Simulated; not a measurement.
Single-point calculation, with input and output: NaMnSe$_{2}$ (part 1 of 2)

NaMnSe$_{2}$ (P3m1, 4 atoms in the cell), computed with DFT, LDA, PAW with the program's default frozen-core files, scalar-relativistic, spin-polarised.

The structure derives from a Materials Project entry. It belongs to a series of runs on one base structure; here: collinear moments, PAW files. Figures and captions count atoms from 1; the log counts them from 0 in places.

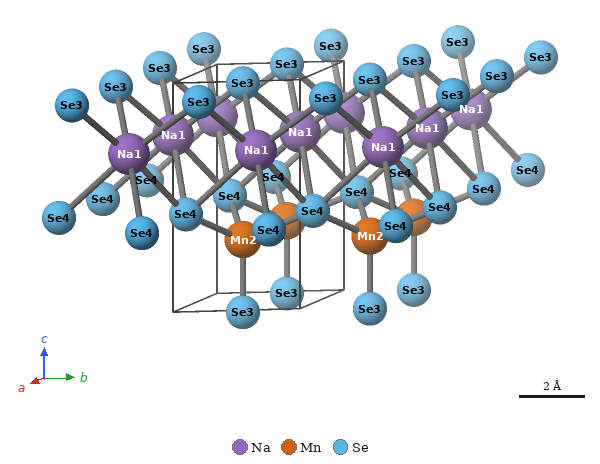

The structure as given in the input (ball-and-stick view of the cell of the calculation, repeated 2 × 2 × 1, seen slightly off an axis; bonded neighbours outside the cell are drawn too; atoms are numbered from 1 in the order of the input). Near neighbours in the crystal (not all of them lie inside the picture): Na has 6 Se at 2.92 to 3.16 Å; Mn has 4 Se at 2.30 to 2.54 Å; Se has 1 Mn at 2.30 Å and 3 Na at 2.92 Å; Se has 3 Mn at 2.54 Å and 3 Na at 3.16 Å.

## Input file
```yaml
crystal:
  lattice:
    - [4.025757396, 0.0, 0.0]
    - [-2.012878698, 3.4864081744, 0.0]
    - [0.0, 0.0, 7.234137]
  atoms:
    - { symbol: Na, position: [0.0, 0.0, 0.772881] }
    - { symbol: Mn, position: [0.3333333333, 0.6666666667, 0.334383], spin: 4.0 }
    - { symbol: Se, position: [0.3333333333, 0.6666666667, 0.017118] }
    - { symbol: Se, position: [0.6666666667, 0.3333333333, 0.476518] }
magnetization:
  spin_polarized: true
kpoints:
  mp_grid: { grid: [7, 7, 4] }
scf:
  occupations: { method: fermi_dirac, width: 0.05 }
  lower_state_search: "off"
hamiltonian:
  xc: lda
  pseudopotentials: { kind: paw }
output:
  forces: true
  stress: true
  eigenvalues: true
  write_density: true
  write_potential: true
  elf: true
  volumetric_format: npy
```

Command:
```bash
dft run input.yaml --threads 2 --pin off --max-ram 4096MiB --backend cpu --events-out ev --progress --plain --runs-dir out
```

## Output
```
Engine: dft, x86_64-unknown-linux-gnu
Pseudopotentials: kind: paw
Pseudopotential: Na, paw, valence charge 9, recommended cutoff 420 eV (normal), Na.paw
Pseudopotential: Mn, paw, valence charge 15, recommended cutoff 420 eV (normal), Mn.paw
Pseudopotential: Se, paw, valence charge 16, recommended cutoff 420 eV (normal), Se.paw
Functional definition: SPW92
  exchange = slater_x
  correlation = pw_c
Crystal: 4 atoms, lattice volume = 101.534 Å³
Basis set: ecut = 420 eV, 2005 PW (Γ)
Bands: 36, of which v1, the nominal top of the filled ones, is band 28 counted from 1 (27 counted from 0)
Symmetry: 6 space group operations
Space group: P3m1 (ITA 156), of the structure as read, at distance tolerance 4.7e-5 Å
Magnetic group: BNS 156.49 (UNI 1279), of the structure as read, at distance tolerance 4.7e-5 Å
k-points: 28 of 196 (time reversal used)
Non-local potential: Na, projectors of the file, l = 0: 3, l = 1: 2, l = 2: 1
Non-local potential: Mn, projectors of the file, l = 0: 3, l = 1: 2, l = 2: 3, l = 3: 1
Non-local potential: Se, projectors of the file, l = 0: 2, l = 1: 2, l = 2: 3, l = 3: 1
PAW form: soft (Blöchl's): semilocal exchange-correlation on the pseudo side does not see the compensation charge
PAW frozen core: Na, regenerated for the run's functional, and the local potential with it (the file was generated under x = pbe(κ = 0.804, μ = 0.2195149727645171), c = pbe(β = 0.06672455060314922))
PAW frozen core: Mn, regenerated for the run's functional, and the local potential with it (the file was generated under x = pbe(κ = 0.804, μ = 0.2195149727645171), c = pbe(β = 0.06672455060314922))
PAW frozen core: Se, regenerated for the run's functional, and the local potential with it (the file was generated under x = pbe(κ = 0.804, μ = 0.2195149727645171), c = pbe(β = 0.06672455060314922))
PAW one-centre angular grid: Na, 110 points (default); XC on 64 Gauss nodes
PAW one-centre angular grid: Mn, 590 points (default); XC on 64 Gauss nodes
PAW one-centre angular grid: Se, 590 points (default); XC on 64 Gauss nodes
Initial density: superposition of atomic densities (chi_scale 0.1, normalization cell, long waves kept (reshape's long-wave potential 0.16 eV rms))
Starting moments: Σ|m| = 4 μB on 1 of 4 sites
Initial wavefunctions: pseudopotential atomic-orbital guess
Functional: x = slater, c = lda
SCF iter   1: F=—  HF=-16079.150081 eV  |F-HF|=—  |Δ(HF+E_count)|=         —  Δρ=1.45e-1 (↑5.48e-2 ↓1.45e-1)  dr2=5.11e1  dr2_m=2.21e0  M=2.588 μB ∫|m|=2.610 μB  β_m=0.30  ethr=3.10e-3  ⟨swp⟩=5.9  Hψ=7365  notcnv=0  defer=1
preconditioner: auto → Kerker (q_TF=auto, 2.471 Å⁻¹)  [metal: Δε(μ)=0.011 eV  Ē_g=8.317 eV  σ=0.050 eV  W_gap=0.05  n_scr=22 (ndim 8)  ℏωp=16.5 eV  f_vac=0.014  D(μ)=4.12/eV (n_scr^D=36)]
spin=Collinear: Kerker preconditioning applied to the charge; magnetization (m = ρ↑ − ρ↓) channel mixes plain (no charge-response kernel on spin).
SCF iter   2: F=—  HF=-16078.001952 eV  |F-HF|=—  |Δ(HF+E_count)|=    1.15e0  Δρ=6.57e-2 (↑6.57e-2 ↓4.48e-2)  dr2=1.57e1  dr2_m=1.62e-1  M=4.000 μB ∫|m|=4.125 μB  β_m=0.30  ethr=3.10e-3  ⟨swp⟩=3.5  Hψ=4932  notcnv=0  defer=76
SCF iter   3: F=—  HF=-16076.353219 eV  |F-HF|=—  |Δ(HF+E_count)|=    1.65e0  Δρ=2.54e-2 (↑2.05e-2 ↓2.54e-2)  dr2=3.87e0  dr2_m=2.82e-2  M=4.000 μB ∫|m|=4.209 μB  β_m=0.30  ethr=3.10e-3  ⟨swp⟩=2.9  Hψ=4114  notcnv=0  defer=129
Mixer restart at iter 3: flushing history
spin-set hold released at iteration 3 (the charge has settled, or the pull on large starting moments outlasts its swing): the magnetisation degrees of freedom join the quasi-Newton model from the next iteration; the mixer history was flushed
SCF iter   4: F=—  HF=-16076.046873 eV  |F-HF|=—  |Δ(HF+E_count)|=   3.06e-1  Δρ=1.37e-2 (↑1.37e-2 ↓1.14e-2)  dr2=9.21e-1  dr2_m=5.02e-2  M=4.000 μB ∫|m|=4.257 μB  β_m=0.32  ethr=3.10e-3  ⟨swp⟩=2.2  Hψ=2914  notcnv=0  defer=130
SCF iter   5: F=—  HF=-16075.940334 eV  |F-HF|=—  |Δ(HF+E_count)|=   1.07e-1  Δρ=1.04e-2 (↑7.39e-3 ↓1.04e-2)  dr2=7.82e-1  dr2_m=2.34e-2  M=4.000 μB ∫|m|=4.302 μB  β_m=0.21  ethr=1.64e-3  ⟨swp⟩=2.0  Hψ=2324  notcnv=0  defer=131
SCF iter   6: F=—  HF=-16075.832266 eV  |F-HF|=—  |Δ(HF+E_count)|=   1.08e-1  Δρ=5.96e-3 (↑5.96e-3 ↓5.25e-3)  dr2=3.39e-1  dr2_m=9.11e-3  M=4.000 μB ∫|m|=4.360 μB  β_m=0.51  ethr=1.40e-3  ⟨swp⟩=2.1  Hψ=2192  notcnv=0  defer=131
SCF iter   7: F=—  HF=-16075.720075 eV  |F-HF|=—  |Δ(HF+E_count)|=   1.12e-1  Δρ=2.06e-3 (↑2.06e-3 ↓1.48e-3)  dr2=4.79e-2  dr2_m=7.61e-4  M=4.000 μB ∫|m|=4.445 μB  β_m=0.68  ethr=6.06e-4  ⟨swp⟩=2.7  Hψ=2624  notcnv=0  defer=131
SCF iter   8: F=—  HF=-16075.711824 eV  |F-HF|=—  |Δ(HF+E_count)|=   8.25e-3  Δρ=1.28e-3 (↑7.40e-4 ↓1.28e-3)  dr2=6.48e-3  dr2_m=4.33e-4  M=4.000 μB ∫|m|=4.451 μB  β_m=0.83  ethr=8.55e-5  ⟨swp⟩=2.2  Hψ=2432  notcnv=0  defer=129
SCF iter   9: F=—  HF=-16075.711338 eV  |F-HF|=—  |Δ(HF+E_count)|=   4.86e-4  Δρ=5.00e-4 (↑5.00e-4 ↓3.09e-4)  dr2=8.75e-4  dr2_m=8.50e-5  M=4.000 μB ∫|m|=4.431 μB  β_m=0.78  ethr=1.16e-5  ⟨swp⟩=2.9  Hψ=3394  notcnv=0  defer=125
SCF iter  10: F=—  HF=-16075.711248 eV  |F-HF|=—  |Δ(HF+E_count)|=   9.02e-5  Δρ=4.77e-4 (↑4.77e-4 ↓2.12e-4)  dr2=6.13e-4  dr2_m=2.41e-5  M=4.000 μB ∫|m|=4.429 μB  β_m=0.89  ethr=1.56e-6  ⟨swp⟩=2.0  Hψ=3311  notcnv=0  defer=121
SCF iter  11: F=—  HF=-16075.711219 eV  |F-HF|=—  |Δ(HF+E_count)|=   2.85e-5  Δρ=9.24e-5 (↑9.24e-5 ↓6.86e-5)  dr2=5.92e-5  dr2_m=2.31e-6  M=4.000 μB ∫|m|=4.424 μB  β_m=0.86  ethr=1.10e-6  ⟨swp⟩=1.9  Hψ=2940  notcnv=0  defer=121
SCF iter  12: F=—  HF=-16075.711223 eV  |F-HF|=—  |Δ(HF+E_count)|=   4.15e-6  Δρ=1.16e-4 (↑1.16e-4 ↓7.42e-5)  dr2=6.03e-5  dr2_m=5.66e-7  M=4.000 μB ∫|m|=4.422 μB  β_m=0.93  ethr=1.06e-7  ⟨swp⟩=2.2  Hψ=2944  notcnv=0  defer=121
SCF iter  13: F=—  HF=-16075.711220 eV  |F-HF|=—  |Δ(HF+E_count)|=   3.86e-6  Δρ=2.55e-5 (↑2.55e-5 ↓1.76e-5)  dr2=4.58e-6  dr2_m=4.10e-8  M=4.000 μB ∫|m|=4.422 μB  β_m=0.97  ethr=1.06e-7  ⟨swp⟩=1.0  Hψ=1895  notcnv=0  defer=121
SCF iter  14: F=—  HF=-16075.711219 eV  |F-HF|=—  |Δ(HF+E_count)|=   6.08e-7  Δρ=1.08e-5 (↑1.08e-5 ↓1.08e-5)  dr2=5.70e-7  dr2_m=3.44e-9  M=4.000 μB ∫|m|=4.421 μB  β_m=0.98  ethr=8.17e-9  ⟨swp⟩=2.1  Hψ=3308  notcnv=0  defer=121
SCF iter  15: F=-16075.711219 eV  HF=-16075.711219 eV  |F-HF|=6.02e-8  |Δ(HF+E_count)|=   7.38e-8  Δρ=2.75e-6 (↑2.75e-6 ↓2.32e-6)  dr2=7.72e-8  dr2_m=7.30e-10  M=4.000 μB ∫|m|=4.421 μB  ethr=1.79e-10  ⟨swp⟩=11.7  Hψ=13744  notcnv=0
SCF 1 converged in 15 iterations: F = -16075.711219 eV  dr2 = 7.72e-8
  greatest PAW one-centre occupation: 1.003 electrons in one spin orbital (limit 2), on the Mn atom at site 1 (counted from 0), in its partial waves of l = 1
```

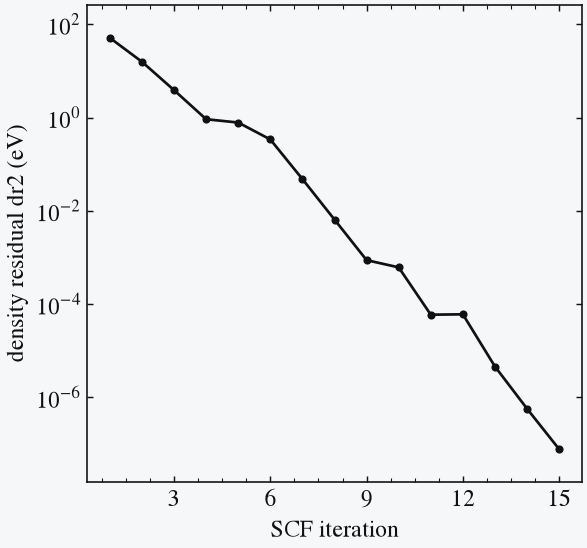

Convergence of the self-consistent field: density residual dr2 against the SCF iteration. The residual falls almost steadily, with no more than small rises.

```
SCF converged after 15 iterations
Magnetization: 4.0000 μB (30.0000 up, 26.0000 down)
Absolute magnetization: 4.4135 μB (∫|ρ↑−ρ↓|, with the PAW one-centre terms)
Spin contamination: 0.2841 ħ² per cell (⟨S²⟩ above its minimum at these occupations)
Per-site moments (μB) at R_I (Å): [(0.01468018545725783, 1.2043289347469597), (3.5539957337663117, 0.9467446210633124), (-0.11486090460901155, 0.9467446210633124), (0.014265230810370476, 1.0483901208336346)]
Free energy (F): -16075.711219 eV
Harris-Foulkes:  -16075.711219 eV  (|F-HF|=6.02e-8)
Internal energy: -16075.693114 eV  (E = F + TS)
E sigma→0 (E₀):  -16075.702167 eV
Entropy (-TS):   -0.018104 eV (-4.526 meV/atom)
Fermi energy:    5.515864 eV
--- Per-component energies (eV) ---
  E_band       = -1405.776642
  E_kinetic    = 657.616991
  E_local      = -9386.509583  (includes V_loc(G=0)·N_el)
  E_nonlocal   = -809.402914
  E_hartree    = 4218.459089
  E_xc         = -354.603282
  E_vxc        = -387.218875  (∫ρ·V_xc dr)
  E_paw        = -5144.581289  (= ΣΔE_a)
  E_vpaw       = 82.832721  (= ΣTr[D̂ρ^β])
  E_aug_tail   = -0.001254  (compensation charges beyond the density's cutoff)
  E_ewald      = -5261.630440
  E_core_change = 4.959568  (= ΣΔE_core)
  E_smearing   = -0.018104  (= −TS)
  E_closure    = -0.000000  (closes the sum)
  Σ components = -16075.711219   (vs F -16075.711219, Δ=0.00e0)
--- Forces (eV/Å), atoms counted from 1 ---
  atom   1  Na     0.00000000     0.00000000     0.06308229
  atom   2  Mn     0.00000000     0.00000000    -0.20779414
  atom   3  Se    -0.00000000    -0.00000000     0.52731881
  atom   4  Se     0.00000000     0.00000000    -0.38275409
  max |Σ_I F_I| component: 1.47e-4 eV/Å
--- Stress (GPa, compression-positive) ---
       -3.891730       0.000000      -0.000000
        0.000000      -3.891730       0.000000
       -0.000000       0.000000      -5.245734
  P = ⅓ Tr σ = -4.3431 GPa (-43.431 kbar)
--- Band table (eV; the first three rows and the last of 56) ---
  k-point 0 ↑: bands = ["-75.0079", "-45.3647", "-44.1493", "-44.1493", "-44.0215", "-41.9620", "-41.9620", "-41.9353", "-41.9353", "-41.9249", "-41.2915", "-41.2915", "-41.2762", "-41.2762", "-41.2755", "-17.8725", "-17.8725", "-17.8714", "-7.5810", "-6.4067", "1.3923", "1.8841", "1.8841", "2.1200", "3.0060", "3.0060", "5.4494", "5.4494", "6.0162", "6.3264", "6.3264", "7.3028", "9.9172", "12.2373", "12.2966", "12.2966"]
  k-point 1 ↑: bands = ["-75.0079", "-45.3647", "-44.1493", "-44.1493", "-44.0215", "-41.9620", "-41.9620", "-41.9353", "-41.9353", "-41.9249", "-41.2915", "-41.2915", "-41.2762", "-41.2762", "-41.2756", "-17.8725", "-17.8725", "-17.8715", "-7.5659", "-6.4316", "1.4581", "1.8832", "1.8832", "2.1886", "3.0038", "3.0038", "5.3833", "5.4913", "5.4913", "6.2820", "6.2820", "7.9360", "10.0786", "12.0466", "12.2210", "12.2210"]
  k-point 2 ↑: bands = ["-75.0079", "-45.3647", "-44.1493", "-44.1493", "-44.0215", "-41.9620", "-41.9620", "-41.9353", "-41.9353", "-41.9249", "-41.2915", "-41.2915", "-41.2762", "-41.2762", "-41.2756", "-17.8725", "-17.8725", "-17.8715", "-7.5501", "-6.4570", "1.5181", "1.8822", "1.8822", "2.2832", "3.0017", "3.0017", "4.9329", "5.5384", "5.5384", "6.2325", "6.2325", "8.3506", "10.3421", "11.8410", "12.1546", "12.1546"]
  k-point 27 ↓: bands = ["-71.0622", "-45.3593", "-41.9634", "-41.9633", "-41.9306", "-41.9299", "-41.9171", "-41.3271", "-41.3270", "-41.3111", "-41.3018", "-41.3018", "-40.2961", "-40.2422", "-40.2399", "-17.8785", "-17.8742", "-17.8611", "-6.8983", "-6.1606", "1.5423", "2.1988", "2.7449", "3.4974", "3.5530", "4.2218", "6.1991", "6.6259", "6.9372", "7.0663", "7.3723", "10.3293", "11.0247", "11.3854", "12.5144", "13.1168"]
```

Timing: the run behind this (4 atoms in its input) took 17 s of wall time on 2 threads of Intel Xeon Platinum 8259CL (Skylake/Cascade Lake), with a peak memory of 0.51 GiB. The host was shared with other jobs. The program was a development build.
